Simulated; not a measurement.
# MnF₃: magnetic order against temperature

MnF₃, monoclinic, space group P2/m (No. 10), a = 5.329 Å, b = 3.829 Å, c = 5.363 Å and β = 90.0°. Classical Heisenberg spins (576 of them), simulated by Monte Carlo with exchange couplings computed with LDA with a Hubbard term (U − J = 4.0 eV on Mn, a chosen value on which the result depends).

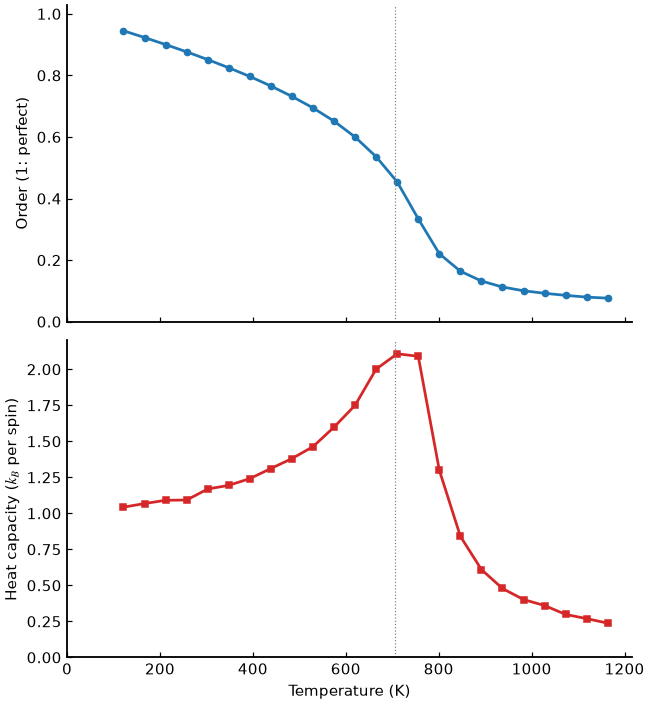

The heat capacity peaks near 705 K, where the ferromagnetic order breaks down; the grid of temperatures makes this uncertain by some 45 K. Mean-field theory with the same couplings puts the transition at 1015 K, about 40 % higher, because it leaves out the fluctuations of neighbouring spins. Couplings and temperature belong to the order that was computed; the real material may order differently. Above the peak a little order remains because the simulated piece of crystal is finite, and the scatter of the points is statistical. Towards low temperature the heat capacity tends to one k_B per spin, not to zero: the spins are classical vectors.

The structure is taken as given: this run doesn't tell whether it is the form that the compound takes at room conditions.

Cost of the run (SCF, exchange couplings and bands, from a saved state, LDA+U, spin-polarised, MnF3, 8 atoms, k-mesh 6×8×6, cutoff 420 eV): 43 min of wall time on 4 threads of Arm Neoverse V2, shared host. The earlier runs whose files it reads are not counted.
